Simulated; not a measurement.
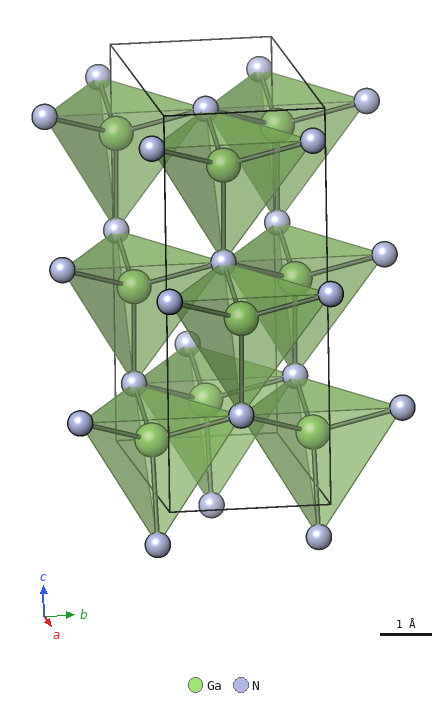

**Figure 1.** The structure (polyhedral view of the cell 2 times as large as that of the calculation, set on its symmetry axes, seen slightly off an axis; polyhedra are completed across the faces of the cell). An atom can appear more than once, as a periodic image.

# Single-point calculation, with input and output: GaN

- system: GaN (6 atoms in the cell)
- method: DFT PBE, scalar-relativistic, plane waves, PAW, PAW set soft_1, no spin polarisation

The structure derives from a Materials Project entry. Figures and captions count atoms from 1; the log counts them from 0 in places.

## Input file
```yaml
crystal:
  lattice:
    - [2.2743528157, -2.2743528157, 0.0]
    - [2.2743528157, 0.0, -2.2743528157]
    - [7.0757643155, 4.0432938946, 2.5270586841]
  atoms:
    - { symbol: Ga, position: [0.8240666667, -0.7037333333, 0.7917] }
    - { symbol: Ga, position: [0.2314740741, -0.0741037037, 0.4583666667] }
    - { symbol: Ga, position: [0.6388814815, 0.5555259259, 0.1250333333] }
    - { symbol: "N", position: [0.4722148148, -0.1111407407, 0.8750333333] }
    - { symbol: "N", position: [0.8796222222, -0.4815111111, 0.5417] }
    - { symbol: "N", position: [0.2870296296, 0.1481185185, 0.2083666667] }
basis:
  ecutwfc: 520.0
kpoints:
  mp_grid: { grid: [10, 10, 4] }
hamiltonian:
  xc: pbe
  pseudopotentials: { kind: paw, paw: { folder: soft_1 } }
scf:
  occupations: { method: gaussian, width: 0.05 }
output:
  forces: true
  stress: true
  eigenvalues: true
```

Run on 2 threads of Arm Neoverse V1, 24 GiB of memory available, shared host.

Command:
```bash
dft run input.yaml --threads 2 --pin off --max-ram 4096MiB --backend cpu --events-out ev --progress --plain --runs-dir out
```

## What the program printed
```
Warning: crystal.symmetry: narrowed to the stabiliser of the k-point mesh — unitary ops 2 → 1; excluded 1 operation that carries a point of the 10×10×4 mesh (shift [0, 0, 0]) off the mesh (the run samples exactly the mesh kpoints.mp_grid names, as under crystal.symmetry.detect: false, and its converged state has the mesh's symmetry, not the crystal's; ε∞, the Born charges and the force constants of a linear response (`dielectric:` by the response, `phonons.method: dfpt`) are averaged over those of the crystal's operations that the state keeps within a tolerance, where `mesh_tensors`, `unaveraged_element` or `gamma_mean_max_change_ev_ang2` stands beside them; a row that `dielectric.field_direction` solves alone is averaged likewise, with nothing beside; a Γ-centred mesh of equal divisions is mapped onto itself by every operation and keeps the whole group, as does a half-shifted one under kpoints.further_shifts: images)
Engine: dft, aarch64-unknown-linux-gnu
Pseudopotentials: kind: paw
Pseudopotential: Ga, paw, valence charge 13, recommended cutoff 420 eV (normal), [file]
Pseudopotential: N, paw, valence charge 5, recommended cutoff 420 eV (normal), [file]
Functional definition: PBE
  parameter kappa = 0.804
  parameter beta = 0.06672455060314922
  exchange = pbe_x(kappa = kappa, mu = beta*pi^2/3)
  correlation = pbe_c(beta = beta)
Crystal: 6 atoms, lattice volume = 70.587 Å³
Basis set: ecut = 520 eV, 1877 PW (Γ), exchange–correlation on 48×48×128 points (8 copies of the dense FFT grid, shifted against one another)
Bands: 33, of which v1, the nominal top of the filled ones, is band 27 counted from 1 (26 counted from 0)
Symmetry: 1 space group operations
k-points: 204 of 400 (time reversal used)
Non-local potential: Ga, projectors of the file, l = 0: 2, l = 1: 2, l = 2: 3, l = 3: 1
Non-local potential: N, projectors of the file, l = 0: 2, l = 1: 2, l = 2: 1
PAW form: soft (Blöchl's): semilocal exchange-correlation on the pseudo side does not see the compensation charge
PAW one-centre angular grid: Ga, 590 points (default); XC on 64 Gauss nodes
PAW one-centre angular grid: N, 110 points (default); XC on 64 Gauss nodes
Initial density: superposition of atomic densities (chi_scale 0.1, normalization cell, long waves kept (reshape's long-wave potential 0.00 eV rms))
Initial wavefunctions: pseudopotential atomic-orbital guess
Functional: x = pbe(κ = 0.804, μ = 0.2195149727645171), c = pbe(β = 0.06672455060314922)
SCF iter   1: F=—  HF=-12505.344371 eV  |F-HF|=—  |Δ(HF+E_count)|=         —  Δρ=1.08e-1  dr2=7.10e0  ethr=3.10e-3  ⟨swp⟩=5.5  Hψ=23821  notcnv=0  defer=3
preconditioner: auto → Resta (q_TF=auto, 2.609 Å⁻¹)  ε∞=4.9  [insulator: Δε(μ)=2.095 eV  Ē_g=16.535 eV  σ=0.050 eV  W_gap=1.00  n_scr=24 (ndim 8)  ℏωp=32.5 eV  f_vac=0.000  D(μ)=0.00/eV (n_scr^D=0)  ε∞_Penn≈4.9]
SCF iter   2: F=—  HF=-12503.599298 eV  |F-HF|=—  |Δ(HF+E_count)|=    1.75e0  Δρ=4.59e-2  dr2=7.68e-1  ethr=3.10e-3  ⟨swp⟩=2.7  Hψ=15019  notcnv=0  defer=294
SCF iter   3: F=—  HF=-12503.473670 eV  |F-HF|=—  |Δ(HF+E_count)|=   1.26e-1  Δρ=1.78e-2  dr2=1.61e-1  ethr=1.42e-3  ⟨swp⟩=2.0  Hψ=7407  notcnv=0  defer=294
SCF iter   4: F=—  HF=-12503.452572 eV  |F-HF|=—  |Δ(HF+E_count)|=   2.11e-2  Δρ=3.11e-3  dr2=8.12e-3  ethr=2.97e-4  ⟨swp⟩=3.0  Hψ=12877  notcnv=0  defer=294
SCF iter   5: F=—  HF=-12503.450586 eV  |F-HF|=—  |Δ(HF+E_count)|=   1.99e-3  Δρ=2.73e-3  dr2=3.02e-3  ethr=1.50e-5  ⟨swp⟩=2.0  Hψ=12854  notcnv=0  defer=90
automatic band count: iteration 5 solves 32 bands in place of 33: the levels show a gap, and the empty bands left out lie too high to hold charge; the band table lists the bands solved (type scf.n_extra_bands for more)
SCF iter   6: F=—  HF=-12503.452536 eV  |F-HF|=—  |Δ(HF+E_count)|=   1.95e-3  Δρ=7.19e-4  dr2=2.66e-4  ethr=5.60e-6  ⟨swp⟩=2.9  Hψ=12777  notcnv=0  defer=90
SCF iter   7: F=—  HF=-12503.452722 eV  |F-HF|=—  |Δ(HF+E_count)|=   1.86e-4  Δρ=1.59e-4  dr2=1.50e-5  ethr=4.93e-7  ⟨swp⟩=2.0  Hψ=11944  notcnv=0  defer=90
SCF iter   8: F=—  HF=-12503.452717 eV  |F-HF|=—  |Δ(HF+E_count)|=   5.37e-6  Δρ=4.57e-5  dr2=1.14e-6  ethr=2.78e-8  ⟨swp⟩=2.0  Hψ=12034  notcnv=0  defer=90
SCF iter   9: F=—  HF=-12503.452718 eV  |F-HF|=—  |Δ(HF+E_count)|=   1.17e-6  Δρ=1.75e-5  dr2=2.24e-7  ethr=2.11e-9  ⟨swp⟩=2.0  Hψ=11947  notcnv=0  defer=90
SCF iter  10: F=-12503.452718 eV  HF=-12503.452718 eV  |F-HF|=9.61e-9  |Δ(HF+E_count)|=   2.99e-9  Δρ=7.05e-6  dr2=3.20e-8  ethr=1.85e-10  ⟨swp⟩=7.0  Hψ=27364  notcnv=0
SCF 1 converged in 10 iterations: F = -12503.452718 eV  dr2 = 3.20e-8
  greatest PAW one-centre occupation: 0.995 electrons in one spin orbital (limit 2), on the Ga atom at site 0 (counted from 0), in its partial waves of l = 2
```

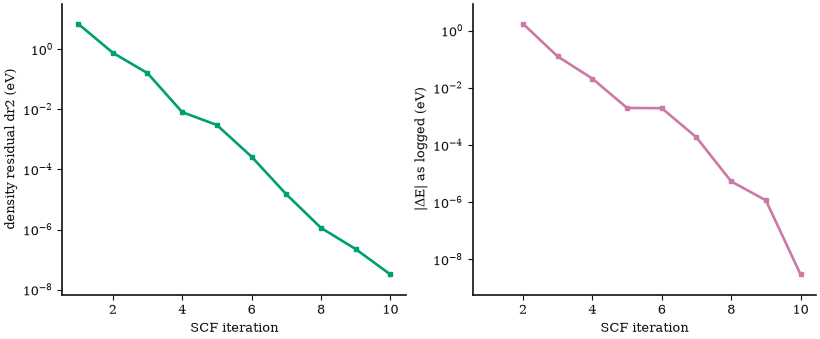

**Figure 2.** Convergence of the self-consistent field: density residual dr2 and size of the energy change against the SCF iteration. The residual falls at every step.

```
SCF converged after 10 iterations
Free energy (F): -12503.452718 eV
Harris-Foulkes:  -12503.452718 eV  (|F-HF|=9.61e-9)
Internal energy: -12503.452718 eV  (E = F + TS)
E sigma→0 (E₀):  -12503.452718 eV
Fermi energy:    10.024172 eV
--- Per-component energies (eV) ---
  E_band       = -37.665020
  E_kinetic    = 717.757003
  E_local      = -4292.481347  (includes V_loc(G=0)·N_el)
  E_nonlocal   = -163.432046
  E_hartree    = 2700.132424
  E_xc         = -365.490892
  E_vxc        = -390.859194  (∫ρ·V_xc dr)
  E_paw        = -6373.881034  (= ΣΔE_a)
  E_vpaw       = -1308.915024  (= ΣTr[D̂ρ^β])
  E_aug_tail   = -0.000057  (compensation charges beyond the density's cutoff)
  E_ewald      = -4726.056770
  E_smearing   = -0.000000  (= −TS)
  E_closure    = 0.000000  (closes the sum)
  Σ components = -12503.452718   (vs F -12503.452718, Δ=0.00e0)
--- Forces (eV/Å), atoms counted from 1 ---
  atom   1  Ga    -0.06263904     0.06687794    -0.06265003
  atom   2  Ga     0.05672353     0.09925183     0.05671833
  atom   3  Ga    -0.51587520     0.40612178    -0.51587987
  atom   4  N      0.61440592    -0.50876729     0.61442450
  atom   5  N     -0.04032238    -0.11646865    -0.04031605
  atom   6  N     -0.05228871     0.05295193    -0.05229277
  max |Σ_I F_I| component: 3.25e-5 eV/Å
--- Stress (GPa, compression-positive) ---
       -2.186833       2.208373      -4.033027
        2.208373       1.725421       2.208230
       -4.033027       2.208230      -2.187215
  P = ⅓ Tr σ = -0.8829 GPa (-8.829 kbar)
--- Band table (eV; the first three rows and the last of 204) ---
  k-point 0: bands = ["-6.4639", "-5.8303", "-5.6712", "-4.3618", "-4.3200", "-4.2856", "-4.2045", "-4.2007", "-4.1400", "-4.1327", "-4.1094", "-4.0672", "-3.9491", "-3.9457", "-3.8838", "-3.8736", "-3.5414", "-3.3753", "3.9194", "4.1299", "8.4014", "8.4657", "8.5773", "8.6895", "9.0450", "9.2907", "9.3889", "10.6595", "13.4549", "13.4661", "17.2130", "17.7017"]
  k-point 1: bands = ["-6.3946", "-5.9541", "-5.6309", "-4.3606", "-4.3179", "-4.2669", "-4.2010", "-4.2003", "-4.1473", "-4.1383", "-4.1064", "-4.0662", "-3.9484", "-3.9464", "-3.8843", "-3.8713", "-3.8687", "-2.9724", "2.9043", "5.4592", "8.2997", "8.3513", "8.4883", "8.7411", "8.7595", "9.1186", "9.2199", "11.3751", "13.0521", "13.6165", "17.3068", "17.8174"]
  k-point 2: bands = ["-6.2617", "-6.1234", "-5.6091", "-4.3594", "-4.3162", "-4.2274", "-4.2048", "-4.1962", "-4.1557", "-4.1339", "-4.1154", "-4.0653", "-4.0350", "-3.9470", "-3.9469", "-3.8842", "-3.8691", "-2.7389", "2.4555", "6.8784", "7.0675", "8.2958", "8.3917", "8.7810", "8.9488", "9.0736", "9.0832", "12.2460", "12.4059", "13.6488", "17.3927", "18.2164"]
  k-point 203: bands = ["-5.7196", "-5.5849", "-5.4230", "-4.2736", "-4.2282", "-4.1928", "-4.1512", "-4.0813", "-4.0682", "-4.0277", "-3.9876", "-3.9555", "-3.9260", "-3.9047", "-3.8413", "-2.6794", "-2.5167", "-2.3141", "2.8382", "3.0820", "3.1799", "6.6992", "6.7429", "6.8470", "7.0807", "7.8234", "7.9299", "12.6687", "14.1838", "14.6533", "16.0058", "16.2295"]
```

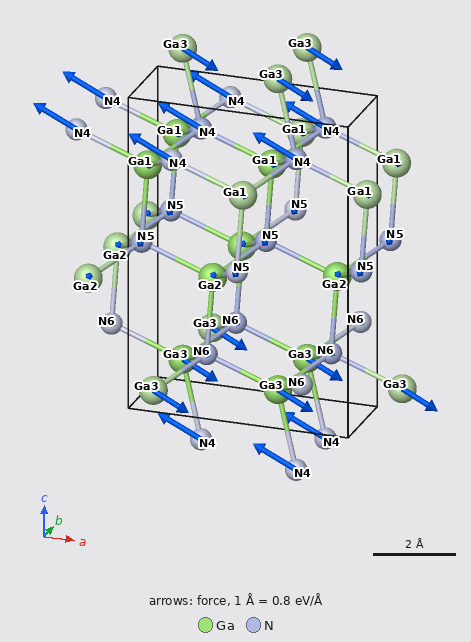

**Figure 3.** Forces on the atoms as blue arrows (ball-and-stick view of the cell 2 times as large as that of the calculation, set on its symmetry axes, seen slightly off an axis; neighbours outside the cell are drawn fainter; atoms are numbered from 1 in the order of the input). The largest act on N4 (1.01 eV/Å); Ga3 (0.83 eV/Å). The geometry is not a stationary point of this energy.

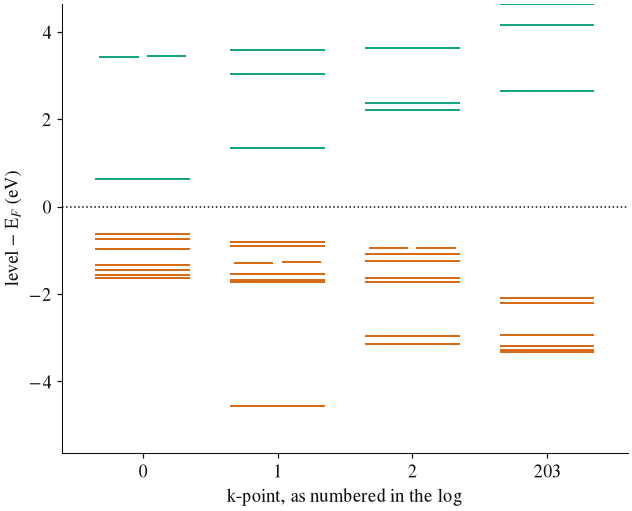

**Figure 4.** Kohn–Sham levels near the Fermi level (dotted) at the few k-points that the log prints; levels within 0.02 eV of each other stand side by side. Among these points the highest filled and lowest empty levels are 1.27 eV apart, which is the gap on the mesh.

## Key numbers

```csv
quantity,value
outcome,converged
space group (tolerance 0.01 Å),Cm (8)
electrons treated,54
free energy,−12503.4527 eV
Fermi energy,10.024 eV
gap on the k-point mesh,1.27 eV
pressure,−0.88 GPa
largest force (length of the vector),1.007 eV/Å
wall time,36 s (CPU time 72 s)
peak memory,0.68 GiB
```

## Remarks

Warnings of the run: the k-point mesh lowers the symmetry that the run can use.
